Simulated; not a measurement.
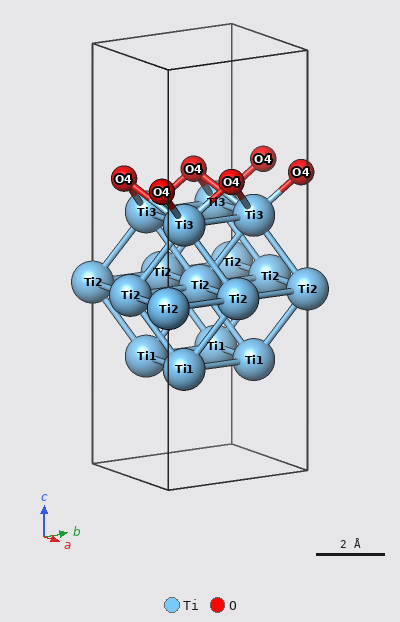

*The starting structure (ball-and-stick view of the 2 × 2 repeat of the cell, with the vacuum cut short, seen slightly off an axis; atoms are numbered from 1 in the order of the input). An atom can appear more than once, as a periodic image.*

# Geometry relaxation, with input and output: Ti$_{3}$O (part 1 of 2)

The run: geometry relaxation of Ti$_{3}$O (slab, 4 atoms in the cell). Method and program: DFT PBE, scalar-relativistic, plane waves, PAW, PAW set soft_1, no spin polarisation.

The structure derives from an entry of the Crystallography Open Database. The input holds or restrains some coordinates. Forces given for the steps count only the free coordinates. Figures and captions count atoms from 1; the log counts them from 0 in places.

### Input
```yaml
crystal:
  lattice:
    - [2.8192036113, 0.0, 0.0]
    - [-0.9397345371, 2.6579706548, 0.0]
    - [0.0, 0.0, 19.8263798066]
  atoms:
    - { symbol: Ti, position: [0.5, 0.5, 0.2017514059] }
    - { symbol: Ti, position: [0.0, 0.0, 0.3111715142] }
    - { symbol: Ti, position: [0.5, 0.5, 0.419964708] }
    - { symbol: O, position: [0.8333333333, 1.0, 0.4845251579] }
basis:
  ecutwfc: 420
kpoints:
  mp_grid: { grid: [10, 10, 1] }
hamiltonian:
  xc: pbe
  pseudopotentials: { kind: paw, paw: { folder: soft_1 } }
scf:
  occupations: { method: gaussian, width: 0.1 }
output:
  forces: true
  eigenvalues: true
relax:
  adjacent_minimum: "off"
  f_tol: 0.025
  max_steps: 16
  constraints: [{ sites: [0, 1, 2] }, { sites: [3], fix: xy }]
efield:
  axis: 3
  dipole_correction: true
  ramp_width: 0.04
```

Run as:
```bash
dft run input.yaml --threads 1 --pin off --max-ram 3072MiB --backend cpu --events-out ev --progress --plain --runs-dir out
```

### What the program printed
```
Engine: dft, aarch64-unknown-linux-gnu
Pseudopotentials: kind: paw
Pseudopotential: Ti, paw, valence charge 12, recommended cutoff 420 eV (normal), [file]
Pseudopotential: O, paw, valence charge 6, recommended cutoff 420 eV (normal), [file]
Functional definition: PBE
  parameter kappa = 0.804
  parameter beta = 0.06672455060314922
  exchange = pbe_x(kappa = kappa, mu = beta*pi^2/3)
  correlation = pbe_c(beta = beta)
Crystal: 4 atoms, lattice volume = 148.566 Å³
Basis set: ecut = 420 eV, 2913 PW (Γ), exchange–correlation on 40×40×270 points (8 copies of the dense FFT grid, shifted against one another)
Bands: 26, of which v1, the nominal top of the filled ones, is band 21 counted from 1 (20 counted from 0)
Symmetry: 1 space group operations
Space group: P1 (ITA 1), of the structure as read, at distance tolerance 5.3e-5 Å
k-points: 52 of 100 (time reversal used)
Non-local potential: Ti, projectors of the file, l = 0: 3, l = 1: 2, l = 2: 3, l = 3: 1
Non-local potential: O, projectors of the file, l = 0: 2, l = 1: 2, l = 2: 1
PAW form: soft (Blöchl's): semilocal exchange-correlation on the pseudo side does not see the compensation charge
PAW one-centre angular grid: Ti, 590 points (default); XC on 64 Gauss nodes
PAW one-centre angular grid: O, 110 points (default); XC on 64 Gauss nodes
Initial density: superposition of atomic densities (neutral atoms: chi_scale 0, normalization atom)
Initial wavefunctions: pseudopotential atomic-orbital guess
Functional: x = pbe(κ = 0.804, μ = 0.2195149727645171), c = pbe(β = 0.06672455060314922)
SCF iter   1: F=—  HF=-8069.958633 eV  |F-HF|=—  |Δ(HF+E_count)|=         —  Δρ=8.69e-2  dr2=4.90e1  ethr=3.10e-3  p=0.000 e·Å  D=1.60e-7 V/Å  ΔV_dip=-0.00 eV  dr2_dipole=1.24e1  V_vac-E_F(+/−)=8.57/8.57 eV  ⟨swp⟩=7.8  Hψ=6923  notcnv=0
efield: sawtooth ramp at fractional position 0.8231 (placed from the atoms, in the widest stretch of the axis that holds none; the zero of the levels goes with the place), width 0.0400; the density the first Hamiltonian is built on has a dipole p = 0.000 e·Å; the dipole correction subtracts the counter field D = 1.60e-7 V/Å, which shifts the + side's vacuum level by -0.00 eV against the − side's; the planar-averaged density in the ramp window peaks in size at 9.9e-7 e/Å³
preconditioner: auto → LDOS  [metal: Δε(μ)=0.002 eV  Ē_g=4.299 eV  σ=0.100 eV  W_gap=0.01  n_scr=12 (ndim 8)  ℏωp=12.2 eV  f_vac=0.536  D(μ)=3.94/eV (n_scr^D=12)  β→1.0]
SCF iter   2: F=—  HF=-8077.744111 eV  |F-HF|=—  |Δ(HF+E_count)|=    7.79e0  Δρ=1.55e-1  dr2=3.49e2  ethr=3.10e-3  p=-0.500 e·Å  D=-6.08e-1 V/Å  ΔV_dip=12.06 eV  dr2_dipole=2.71e2  V_vac-E_F(+/−)=8.54/-3.53 eV  ⟨swp⟩=14.2  Hψ=10931  notcnv=0  defer=49  recentre
SCF iter   3: F=—  HF=-8067.036201 eV  |F-HF|=—  |Δ(HF+E_count)|=    1.07e1  Δρ=4.74e-2  dr2=1.99e1  ethr=3.10e-3  p=-0.057 e·Å  D=-6.90e-2 V/Å  ΔV_dip=1.37 eV  dr2_dipole=6.86e0  V_vac-E_F(+/−)=8.15/6.83 eV  ⟨swp⟩=9.9  Hψ=6784  notcnv=0  defer=31
SCF iter   4: F=—  HF=-8066.264483 eV  |F-HF|=—  |Δ(HF+E_count)|=   7.72e-1  Δρ=1.15e-2  dr2=7.50e-1  ethr=3.10e-3  p=0.183 e·Å  D=2.23e-1 V/Å  ΔV_dip=-4.42 eV  dr2_dipole=3.10e-1  V_vac-E_F(+/−)=7.89/12.26 eV  ⟨swp⟩=6.6  Hψ=3435  notcnv=0  defer=28
SCF iter   5: F=—  HF=-8066.010308 eV  |F-HF|=—  |Δ(HF+E_count)|=   2.54e-1  Δρ=7.40e-3  dr2=4.13e-1  ethr=1.79e-3  p=0.063 e·Å  D=7.65e-2 V/Å  ΔV_dip=-1.52 eV  dr2_dipole=1.92e-2  V_vac-E_F(+/−)=7.74/9.23 eV  ⟨swp⟩=2.6  Hψ=1960  notcnv=0  defer=16
SCF iter   6: F=—  HF=-8065.876901 eV  |F-HF|=—  |Δ(HF+E_count)|=   1.33e-1  Δρ=5.33e-3  dr2=8.66e-2  ethr=9.84e-4  p=-0.133 e·Å  D=-1.62e-1 V/Å  ΔV_dip=3.22 eV  dr2_dipole=1.35e-2  V_vac-E_F(+/−)=7.85/4.64 eV  ⟨swp⟩=3.5  Hψ=2080  notcnv=0  defer=17
SCF iter   7: F=—  HF=-8066.112133 eV  |F-HF|=—  |Δ(HF+E_count)|=   2.35e-1  Δρ=6.39e-3  dr2=1.12e0  ethr=2.06e-4  p=-0.355 e·Å  D=-4.33e-1 V/Å  ΔV_dip=8.58 eV  dr2_dipole=7.81e-1  V_vac-E_F(+/−)=7.67/-0.87 eV  ⟨swp⟩=5.8  Hψ=3311  notcnv=0  defer=14  recentre
SCF iter   8: F=—  HF=-8065.876707 eV  |F-HF|=—  |Δ(HF+E_count)|=   2.35e-1  Δρ=2.99e-3  dr2=2.75e-2  ethr=2.06e-4  p=-0.161 e·Å  D=-1.96e-1 V/Å  ΔV_dip=3.89 eV  dr2_dipole=9.26e-3  V_vac-E_F(+/−)=7.67/3.79 eV  ⟨swp⟩=4.0  Hψ=2582  notcnv=0  defer=11
SCF iter   9: F=—  HF=-8065.875665 eV  |F-HF|=—  |Δ(HF+E_count)|=   1.04e-3  Δρ=7.48e-4  dr2=3.19e-3  ethr=6.54e-5  p=-0.164 e·Å  D=-2.00e-1 V/Å  ΔV_dip=3.96 eV  dr2_dipole=1.07e-3  V_vac-E_F(+/−)=7.61/3.66 eV  ⟨swp⟩=1.9  Hψ=1678  notcnv=0  defer=8
SCF iter  10: F=—  HF=-8065.874566 eV  |F-HF|=—  |Δ(HF+E_count)|=   1.10e-3  Δρ=7.24e-4  dr2=4.21e-3  ethr=7.60e-6  p=-0.145 e·Å  D=-1.77e-1 V/Å  ΔV_dip=3.50 eV  dr2_dipole=2.38e-3  V_vac-E_F(+/−)=7.59/4.09 eV  ⟨swp⟩=2.4  Hψ=1809  notcnv=0  defer=8
SCF iter  11: F=—  HF=-8065.874788 eV  |F-HF|=—  |Δ(HF+E_count)|=   2.21e-4  Δρ=2.58e-4  dr2=1.00e-3  ethr=7.60e-6  p=-0.140 e·Å  D=-1.71e-1 V/Å  ΔV_dip=3.39 eV  dr2_dipole=3.51e-4  V_vac-E_F(+/−)=7.57/4.18 eV  ⟨swp⟩=1.8  Hψ=1489  notcnv=0  defer=8
SCF iter  12: F=—  HF=-8065.874914 eV  |F-HF|=—  |Δ(HF+E_count)|=   1.26e-4  Δρ=1.06e-4  dr2=4.36e-5  ethr=2.39e-6  p=-0.139 e·Å  D=-1.69e-1 V/Å  ΔV_dip=3.36 eV  dr2_dipole=1.51e-5  V_vac-E_F(+/−)=7.58/4.22 eV  ⟨swp⟩=1.8  Hψ=1465  notcnv=0  defer=8
SCF iter  13: F=-8065.874929 eV  HF=-8065.874930 eV  |F-HF|=4.81e-7  |Δ(HF+E_count)|=   1.56e-5  Δρ=3.99e-5  dr2=3.90e-6  ethr=3.72e-8  p=-0.139 e·Å  D=-1.69e-1 V/Å  ΔV_dip=3.36 eV  dr2_dipole=4.03e-8  V_vac-E_F(+/−)=7.58/4.22 eV  ⟨swp⟩=15.1  Hψ=9082  notcnv=0
SCF 1 converged in 13 iterations: F = -8065.874929 eV  dr2 = 3.90e-6
  greatest PAW one-centre occupation: 0.999 electrons in one spin orbital (limit 2), on the Ti atom at site 1 (counted from 0), in its partial waves of l = 0
relax step   1: F+E_penalty+E_count = -8065.87492903 eV  Δ(F+E_penalty+E_count) = +0.000e0 eV  max|allowed force component| = 4.011e0 eV/Å  Δτ_max = 0.0000 Å  (13 SCF iters, dr2 threshold 1.56e-5 eV, accepted)
Initial density: handed on by an earlier stage of this run
Initial wavefunctions: those handed on with the density
iter 1 solved again at ethr=7.41e-4 eV; its pass at ethr=3.10e-3 eV (dr2=3.11e-1 eV) is discarded
SCF iter   1: F=—  HF=-8066.517527 eV  |F-HF|=—  |Δ(HF+E_count)|=         —  Δρ=1.16e-2  dr2=2.68e-1  ethr=7.41e-4  p=-0.139 e·Å  D=-1.69e-1 V/Å  ΔV_dip=3.36 eV  dr2_dipole=9.55e-2  V_vac-E_F(+/−)=7.57/4.21 eV  ⟨swp⟩=1.9  Hψ=5380  notcnv=0  defer=7
efield: sawtooth ramp at fractional position 0.8231 (handed on by an earlier solve), width 0.0400; the density the first Hamiltonian is built on has a dipole p = -0.139 e·Å; the dipole correction subtracts the counter field D = -1.69e-1 V/Å, which shifts the + side's vacuum level by +3.36 eV against the − side's; the planar-averaged density in the ramp window peaks in size at 4.6e-6 e/Å³
preconditioner: auto → LDOS  [metal: Δε(μ)=0.016 eV  Ē_g=5.273 eV  σ=0.100 eV  W_gap=0.09  n_scr=12 (ndim 8)  ℏωp=12.9 eV  f_vac=0.562  D(μ)=6.35/eV (n_scr^D=58)  β→1.0]
SCF iter   2: F=—  HF=-8066.476003 eV  |F-HF|=—  |Δ(HF+E_count)|=   4.15e-2  Δρ=7.36e-3  dr2=7.26e-2  ethr=6.38e-4  p=-0.064 e·Å  D=-7.83e-2 V/Å  ΔV_dip=1.55 eV  dr2_dipole=8.93e-3  V_vac-E_F(+/−)=5.78/4.22 eV  ⟨swp⟩=3.0  Hψ=2487  notcnv=0  defer=7
SCF iter   3: F=—  HF=-8066.449675 eV  |F-HF|=—  |Δ(HF+E_count)|=   2.63e-2  Δρ=1.09e-3  dr2=1.39e-3  ethr=1.73e-4  p=-0.094 e·Å  D=-1.14e-1 V/Å  ΔV_dip=2.27 eV  dr2_dipole=1.91e-5  V_vac-E_F(+/−)=6.49/4.23 eV  ⟨swp⟩=2.9  Hψ=2480  notcnv=0  defer=8
SCF iter   4: F=—  HF=-8066.449209 eV  |F-HF|=—  |Δ(HF+E_count)|=   4.67e-4  Δρ=2.80e-4  dr2=2.43e-4  ethr=3.31e-6  p=-0.092 e·Å  D=-1.12e-1 V/Å  ΔV_dip=2.22 eV  dr2_dipole=4.02e-5  V_vac-E_F(+/−)=6.44/4.23 eV  ⟨swp⟩=3.0  Hψ=2553  notcnv=0  defer=8
SCF iter   5: F=—  HF=-8066.449229 eV  |F-HF|=—  |Δ(HF+E_count)|=   2.02e-5  Δρ=1.05e-4  dr2=1.92e-5  ethr=2.38e-7  p=-0.092 e·Å  D=-1.12e-1 V/Å  ΔV_dip=2.21 eV  dr2_dipole=3.78e-6  V_vac-E_F(+/−)=6.44/4.23 eV  ⟨swp⟩=7.3  Hψ=7041  notcnv=0
SCF iter   6: F=-8066.449235 eV  HF=-8066.449235 eV  |F-HF|=1.05e-8  |Δ(HF+E_count)|=   6.22e-6  Δρ=2.39e-5  dr2=9.68e-7  ethr=4.58e-8  p=-0.092 e·Å  D=-1.12e-1 V/Å  ΔV_dip=2.21 eV  dr2_dipole=1.90e-8  V_vac-E_F(+/−)=6.44/4.23 eV  ⟨swp⟩=5.3  Hψ=4908  notcnv=0
SCF 2 converged in 6 iterations: F = -8066.449235 eV  dr2 = 9.68e-7
relax step   2: F+E_penalty+E_count = -8066.44923498 eV  Δ(F+E_penalty+E_count) = -5.743e-1 eV  max|allowed force component| = 1.701e0 eV/Å  Δτ_max = 0.1950 Å  (6 SCF iters, dr2 threshold 1.00e-4 eV, accepted)
SCF iter   1: F=—  HF=-8066.582323 eV  |F-HF|=—  |Δ(HF+E_count)|=         —  Δρ=7.65e-3  dr2=1.85e-1  ethr=2.62e-3  p=-0.092 e·Å  D=-1.12e-1 V/Å  ΔV_dip=2.21 eV  dr2_dipole=7.27e-2  V_vac-E_F(+/−)=6.44/4.22 eV  ⟨swp⟩=3.2  Hψ=3245  notcnv=0  defer=8
efield: sawtooth ramp at fractional position 0.8231 (handed on by an earlier solve), width 0.0400; the density the first Hamiltonian is built on has a dipole p = -0.092 e·Å; the dipole correction subtracts the counter field D = -1.12e-1 V/Å, which shifts the + side's vacuum level by +2.21 eV against the − side's; the planar-averaged density in the ramp window peaks in size at 3.2e-6 e/Å³
preconditioner: auto → LDOS  [metal: Δε(μ)=0.009 eV  Ē_g=5.570 eV  σ=0.100 eV  W_gap=0.05  n_scr=12 (ndim 8)  ℏωp=12.9 eV  f_vac=0.567  D(μ)=6.19/eV (n_scr^D=54)  β→1.0]
SCF iter   2: F=—  HF=-8066.554248 eV  |F-HF|=—  |Δ(HF+E_count)|=   2.81e-2  Δρ=4.84e-3  dr2=4.45e-2  ethr=4.41e-4  p=-0.037 e·Å  D=-4.54e-2 V/Å  ΔV_dip=0.90 eV  dr2_dipole=1.07e-2  V_vac-E_F(+/−)=5.13/4.24 eV  ⟨swp⟩=2.6  Hψ=2547  notcnv=0  defer=10
SCF iter   3: F=—  HF=-8066.541298 eV  |F-HF|=—  |Δ(HF+E_count)|=   1.29e-2  Δρ=9.41e-4  dr2=3.00e-3  ethr=1.06e-4  p=-0.057 e·Å  D=-6.95e-2 V/Å  ΔV_dip=1.38 eV  dr2_dipole=5.53e-4  V_vac-E_F(+/−)=5.61/4.24 eV  ⟨swp⟩=2.2  Hψ=2066  notcnv=0  defer=10
SCF iter   4: F=—  HF=-8066.540936 eV  |F-HF|=—  |Δ(HF+E_count)|=   3.62e-4  Δρ=3.15e-4  dr2=7.16e-4  ethr=7.14e-6  p=-0.055 e·Å  D=-6.76e-2 V/Å  ΔV_dip=1.34 eV  dr2_dipole=2.03e-4  V_vac-E_F(+/−)=5.58/4.24 eV  ⟨swp⟩=2.2  Hψ=1814  notcnv=0  defer=10
SCF iter   5: F=—  HF=-8066.540982 eV  |F-HF|=—  |Δ(HF+E_count)|=   4.68e-5  Δρ=2.85e-4  dr2=1.04e-4  ethr=1.70e-6  p=-0.055 e·Å  D=-6.75e-2 V/Å  ΔV_dip=1.34 eV  dr2_dipole=6.96e-8  V_vac-E_F(+/−)=5.58/4.24 eV  ⟨swp⟩=2.0  Hψ=1680  notcnv=0  defer=10
SCF iter   6: F=-8066.540960 eV  HF=-8066.540963 eV  |F-HF|=2.15e-6  |Δ(HF+E_count)|=   1.98e-5  Δρ=4.22e-5  dr2=3.70e-6  ethr=2.38e-7  p=-0.055 e·Å  D=-6.73e-2 V/Å  ΔV_dip=1.33 eV  dr2_dipole=6.33e-7  V_vac-E_F(+/−)=5.57/4.24 eV  ⟨swp⟩=6.3  Hψ=6945  notcnv=0
SCF 3 converged in 6 iterations: F = -8066.540960 eV  dr2 = 3.70e-6
relax step   3: F+E_penalty+E_count = -8066.54096036 eV  Δ(F+E_penalty+E_count) = -9.173e-2 eV  max|allowed force component| = 2.828e-1 eV/Å  Δτ_max = 0.1250 Å  (6 SCF iters, dr2 threshold 1.00e-4 eV, accepted)
```

A run of the PBE relaxation behind this (4 atoms in its input) took 1.8 min on one thread of Arm Neoverse V2, with a peak memory of 0.43 GiB. The host was shared, and the program was a development build.
